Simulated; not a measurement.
**Single-point calculation, with input and output: NiSi2**

System: NiSi2 (Fm-3m, 3 atoms in the cell).
Method: DFT, LDA, plane waves, PAW, Ueff = 8 eV on Ni d, no spin polarisation.

The structure derives from an entry of the Crystallography Open Database.

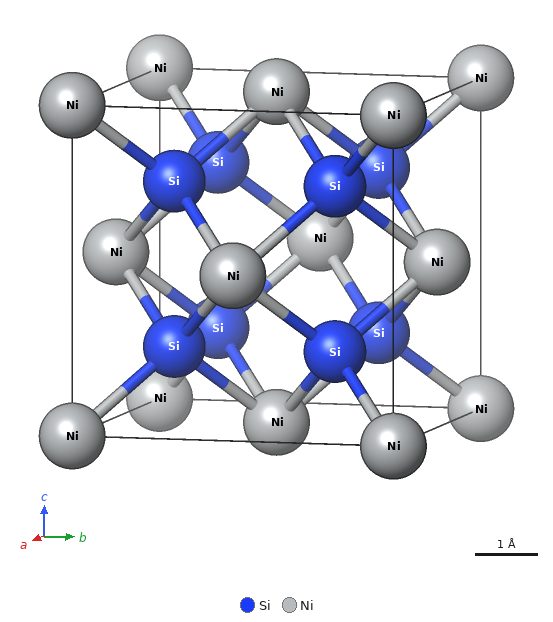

Fig. 1: The input geometry (ball-and-stick view of the cell 4 times as large as that of the calculation, set on its symmetry axes, seen slightly off an axis).

## Results in brief

```csv
quantity,value
outcome,converged
space group (tolerance 0.01 Å),Fm-3m (225)
electrons treated,26
free energy,−6988.4410 eV
Fermi energy,12.796 eV
pressure,−4.15 GPa
largest force (length of the vector),under 0.001 eV/Å
hardware,"4 threads of Arm Neoverse V1, 24 GiB of memory available, shared host"
wall time,2 s (CPU time 7.1 s)
peak memory,0.37 GiB
```

## Notes

Settings chosen away from the usual ones: scf.initial_density.chi_scale = 0.1, hamiltonian.hubbard = {"sites": [{"species": "Ni", "l": "d", "u_eff": 8.0}], "double_counting": "fll"}. The run has no spin polarisation, so a magnetic state may lie lower.

## Input file
```yaml
crystal:
  lattice:
    - [0.0, 2.6975011173, 2.6975011173]
    - [2.6975011173, 0.0, 2.6975011173]
    - [2.6975011173, 2.6975011173, 0.0]
  atoms:
    - { symbol: Si, position: [0.25, 0.25, 0.25] }
    - { symbol: Si, position: [0.75, 0.75, 0.75] }
    - { symbol: Ni, position: [0.0, 0.0, 0.0] }
basis:
  ecutwfc: 420
  ecutrho_ratio: 4
kpoints:
  mp_grid: { grid: [12, 12, 12] }
hamiltonian:
  xc: lda
  hubbard: { sites: [{ species: Ni, l: d, u_eff: 8.0 }], double_counting: fll }
scf:
  occupations: { method: gaussian, width: 0.05 }
  initial_density: { chi_scale: 0.1 }
output:
  forces: true
  stress: true
  write_density: true
  write_potential: true
  elf: true
  volumetric_format: npy
```

Run as:
```bash
dft run input.yaml --threads 4 --pin off --max-ram 9216MiB --backend cpu --events-out ev --progress --plain --runs-dir out
```

## Log
```
Si: projections on atomic orbitals take those of the free atom [Ne] 3s2 3p2, of charge +0.00 (hamiltonian.pseudopotentials.projection_atoms); the dataset's partial waves leave at most 6.1e-8 of an orbital's norm unspanned inside its sphere
Ni: projections on atomic orbitals take those of the free atom [Ne] 3s2 3p6 3d8 4s2, of charge +0.00 (hamiltonian.pseudopotentials.projection_atoms); the dataset's partial waves leave at most 1.6e-6 of an orbital's norm unspanned inside its sphere
Engine: dft, aarch64-unknown-linux-gnu
Pseudopotentials: kind: paw
Pseudopotential: Si, paw, valence charge 4, recommended cutoff 420 eV (normal), Si.paw
Pseudopotential: Ni, paw, valence charge 18, recommended cutoff 420 eV (normal), Ni.paw
Functional definition: SPW92
  exchange = slater_x
  correlation = pw_c
Crystal: 3 atoms, lattice volume = 39.257 Å³
Basis set: ecut = 420 eV, 749 PW (Γ)
Bands: 17, of which v1, the nominal top of the filled ones, is band 13 counted from 1 (12 counted from 0)
Symmetry: 48 space group operations
Space group: Fm-3m (ITA 225), of the structure as read, at distance tolerance 3.4e-5 Å
k-points: 72 of 1728
Non-local potential: Si, projectors of the file, l = 0: 2, l = 1: 2, l = 2: 2
Non-local potential: Ni, projectors of the file, l = 0: 3, l = 1: 2, l = 2: 3, l = 3: 1
PAW form: soft (Blöchl's): semilocal exchange-correlation on the pseudo side does not see the compensation charge
PAW frozen core: Si, regenerated for the run's functional, and the local potential with it (the file was generated under x = pbe(κ = 0.804, μ = 0.2195149727645171), c = pbe(β = 0.06672455060314922))
PAW frozen core: Ni, regenerated for the run's functional, and the local potential with it (the file was generated under x = pbe(κ = 0.804, μ = 0.2195149727645171), c = pbe(β = 0.06672455060314922))
PAW one-centre angular grid: Si, 110 points (default); XC on 64 Gauss nodes
PAW one-centre angular grid: Ni, 590 points (default); XC on 64 Gauss nodes
Initial density: superposition of atomic densities (chi_scale 0.1, normalization cell, long waves kept (reshape's long-wave potential 0.00 eV rms))
Initial wavefunctions: pseudopotential atomic-orbital guess
Functional: x = slater, c = lda
SCF iter   1: F=—  HF=-6989.940373 eV  |F-HF|=—  |Δ(HF+E_count)|=         —  Δρ=1.54e-1  dr2=9.74e0  ethr=3.10e-3  ⟨swp⟩=5.5  Hψ=6077  notcnv=0
preconditioner: auto → none  [insulator: Δε(μ)=0.091 eV  Ē_g=10.008 eV  σ=0.050 eV  W_gap=0.80  n_scr=14 (ndim 8)  ℏωp=25.1 eV  f_vac=0.000  D(μ)=0.70/eV (n_scr^D=0)  ε∞_Penn≈7.3]
SCF iter   2: F=—  HF=-6995.120654 eV  |F-HF|=—  |Δ(HF+E_count)|=    5.18e0  Δρ=4.72e-1  dr2=6.13e1  ethr=3.10e-3  ⟨swp⟩=4.0  Hψ=3784  notcnv=0  defer=14  recentre
SCF iter   3: F=—  HF=-6988.764722 eV  |F-HF|=—  |Δ(HF+E_count)|=    6.36e0  Δρ=8.14e-2  dr2=2.84e0  ethr=3.10e-3  ⟨swp⟩=4.0  Hψ=3941  notcnv=0  defer=6
SCF iter   4: F=—  HF=-6988.420048 eV  |F-HF|=—  |Δ(HF+E_count)|=   3.45e-1  Δρ=1.55e-2  dr2=1.27e-1  ethr=3.10e-3  ⟨swp⟩=2.2  Hψ=2347  notcnv=0  defer=13
SCF iter   5: F=—  HF=-6988.468376 eV  |F-HF|=—  |Δ(HF+E_count)|=   4.83e-2  Δρ=2.28e-2  dr2=1.98e-1  ethr=4.87e-4  ⟨swp⟩=2.9  Hψ=2676  notcnv=0  defer=11
SCF iter   6: F=—  HF=-6988.444858 eV  |F-HF|=—  |Δ(HF+E_count)|=   2.35e-2  Δρ=8.71e-3  dr2=2.84e-2  ethr=4.87e-4  ⟨swp⟩=2.1  Hψ=1634  notcnv=0  defer=11
SCF iter   7: F=—  HF=-6988.440960 eV  |F-HF|=—  |Δ(HF+E_count)|=   3.90e-3  Δρ=7.53e-4  dr2=2.19e-4  ethr=1.09e-4  ⟨swp⟩=2.3  Hψ=1799  notcnv=0  defer=11
SCF iter   8: F=—  HF=-6988.440966 eV  |F-HF|=—  |Δ(HF+E_count)|=   5.97e-6  Δρ=3.42e-5  dr2=2.26e-7  ethr=8.44e-7  ⟨swp⟩=2.0  Hψ=1800  notcnv=0  defer=11
SCF iter   9: F=—  HF=-6988.440964 eV  |F-HF|=—  |Δ(HF+E_count)|=   1.35e-6  Δρ=1.01e-5  dr2=3.34e-8  ethr=3.85e-10  ⟨swp⟩=10.5  Hψ=9768  notcnv=0
SCF iter  10: F=-6988.440964 eV  HF=-6988.440964 eV  |F-HF|=7.95e-9  |Δ(HF+E_count)|=   2.39e-9  Δρ=5.25e-6  dr2=9.53e-9  ethr=1.28e-10  ⟨swp⟩=5.9  Hψ=6637  notcnv=0
SCF 1 converged in 10 iterations: F = -6988.440964 eV  dr2 = 9.53e-9
  greatest PAW one-centre occupation: 1.003 electrons in one spin orbital (limit 2), on the Ni atom at site 2 (counted from 0), in its partial waves of l = 1
```

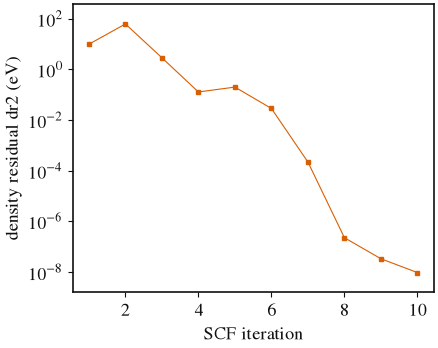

Fig. 2: Convergence of the self-consistent field: density residual dr2 against the SCF iteration. The residual comes down, with one marked jump up, by a factor of about 6, at step 2.

```
SCF converged after 10 iterations
Free energy (F): -6988.440964 eV
Harris-Foulkes:  -6988.440964 eV  (|F-HF|=7.95e-9)
Internal energy: -6988.439834 eV  (E = F + TS)
E sigma→0 (E₀):  -6988.440399 eV
Entropy (-TS):   -0.001131 eV (-0.377 meV/atom)
Fermi energy:    12.795894 eV
--- Per-component energies (eV) ---
  E_band       = -344.571664
  E_kinetic    = 375.664761
  E_local      = -4949.292063  (includes V_loc(G=0)·N_el)
  E_nonlocal   = 697.316030
  E_hartree    = 2156.193035
  E_xc         = -198.022654
  E_vxc        = -208.910456  (∫ρ·V_xc dr)
  E_hubbard    = 3.298820  (on-site DFT+U / exact-exchange correction)
  E_vhub       = -29.716749  (the Hubbard potential's part of the band-sum identity)
  E_paw        = -2541.199056  (= ΣΔE_a)
  E_vpaw       = -542.028625  (= ΣTr[D̂ρ^β])
  E_aug_tail   = 0.000410  (compensation charges beyond the density's cutoff)
  E_ewald      = -2533.001899
  E_core_change = 0.602782  (= ΣΔE_core)
  E_smearing   = -0.001131  (= −TS)
  E_closure    = -0.000000  (closes the sum)
  Σ components = -6988.440964   (vs F -6988.440964, Δ=0.00e0)
--- Forces (eV/Å), atoms counted from 1 ---
  atom   1  Si    -0.00000000     0.00000000     0.00000000
  atom   2  Si    -0.00000000     0.00000000    -0.00000000
  atom   3  Ni    -0.00000000     0.00000000     0.00000000
  max |Σ_I F_I| component: 5.09e-17 eV/Å
--- Stress (GPa, compression-positive) ---
       -4.153258       0.000000      -0.000000
       -0.000000      -4.153258       0.000000
       -0.000000      -0.000000      -4.153258
  P = ⅓ Tr σ = -4.1533 GPa (-41.533 kbar)
--- Band table (eV; the first three rows and the last of 72) ---
  k-point 0: bands = ["-88.6471", "-49.5440", "-49.5440", "-49.5440", "-0.8078", "6.7553", "6.7553", "6.7553", "7.5923", "7.5923", "12.5814", "14.5772", "14.5772", "14.5772", "15.5148", "15.5148", "15.5148"]
  k-point 1: bands = ["-88.6471", "-49.5441", "-49.5440", "-49.5440", "-0.7047", "6.6088", "6.7871", "6.7871", "7.5841", "7.5841", "12.3356", "13.7185", "14.1352", "14.1352", "15.9591", "15.9591", "16.6582"]
  k-point 2: bands = ["-88.6471", "-49.5443", "-49.5440", "-49.5440", "-0.3979", "6.1966", "6.8658", "6.8658", "7.5782", "7.5782", "11.1750", "13.4759", "13.4759", "13.6778", "15.9956", "15.9956", "16.9394"]
  k-point 71: bands = ["-88.6472", "-49.5448", "-49.5448", "-49.5445", "3.8755", "3.8755", "5.7028", "5.9863", "8.0992", "8.1018", "8.3017", "8.3017", "9.3333", "15.1934", "15.1934", "17.8018", "18.4425"]
Occupation matrices written to [file]
```

## File rho_z.tsv
```
# z_ang	rho[e/angstrom^3]
# format = dft-planar-average/11
# lattice	0.000000000	2.697501117	2.697501117
# lattice	2.697501117	0.000000000	2.697501117
# lattice	2.697501117	2.697501117	0.000000000
# sites	3
# site	14	1.348750559	1.348750559	1.348750559
# site	14	4.046251676	4.046251676	4.046251676
# site	28	0.000000000	0.000000000	0.000000000
0.000000	2.169130e0
0.141290	1.979993e0
0.282581	1.531480e0
0.423871	1.055514e0
0.565162	6.996676e-1
0.706452	4.815192e-1
0.847743	3.599145e-1
0.989033	2.951411e-1
1.130324	2.618496e-1
1.271614	2.449145e-1
1.412905	2.373741e-1
1.554195	2.356620e-1
1.695486	2.363297e-1
1.836776	2.372020e-1
1.978067	2.372020e-1
2.119357	2.363297e-1
2.260648	2.356620e-1
2.401938	2.373741e-1
2.543228	2.449145e-1
2.684519	2.618496e-1
2.825809	2.951411e-1
2.967100	3.599145e-1
3.108390	4.815192e-1
3.249681	6.996676e-1
3.390971	1.055514e0
3.532262	1.531480e0
3.673552	1.979993e0
```

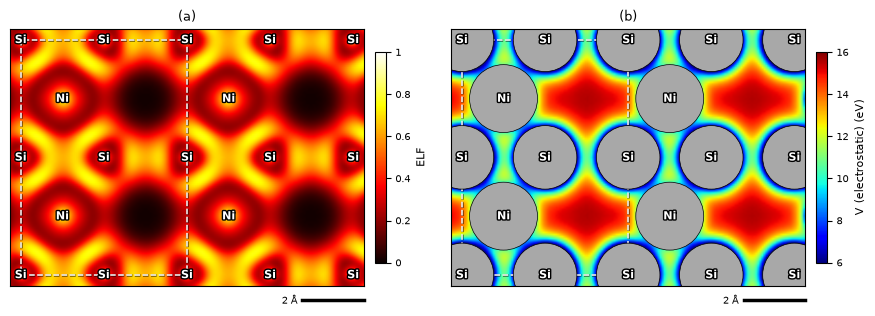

Fig. 3: (a) ELF; (b) electrostatic potential energy of an electron on the (011) plane of the conventional cell. Grey discs, where drawn, cover atomic cores. Si–Ni (2.34 Å): the ELF is about 0.50 at the midpoint. The strong features right at Ni lie inside the PAW spheres (semicore, d or f shells) and say nothing about bonding. Outside the cores the potential energy rises away from the atoms and is highest about 2.3 Å from the nearest atoms; outside the discs it spans about 10 eV, and its zero is arbitrary. The fields are those of the smooth PAW valence density.

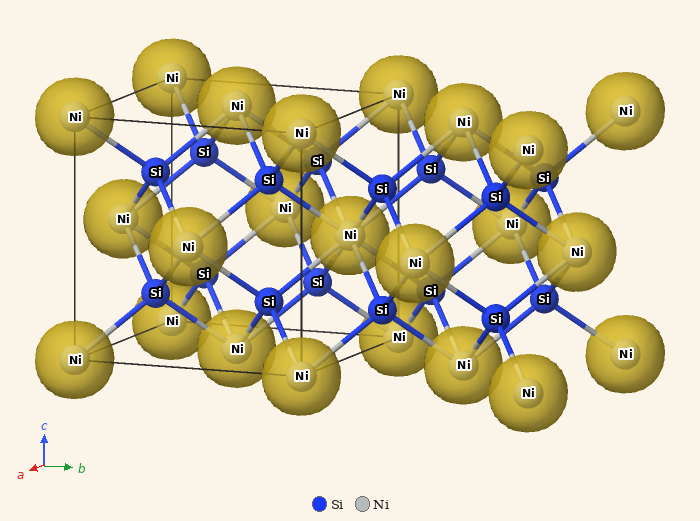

Fig. 4: Isosurface of the valence pseudo-density at 0.8 e/Å³ (yellow), seen slightly off an axis. Sticks mark near contacts. The outline is the cell set on symmetry axes. At this value the density breaks into separate islands; it holds about 60 % of the electrons treated as valence (semicore included). It is pinched off along the Si–Ni (2.34 Å) contacts. On the grid the lowest density along these lines, outside the cores, is 0.46 e/Å³ (Si–Ni, 2.34 Å).
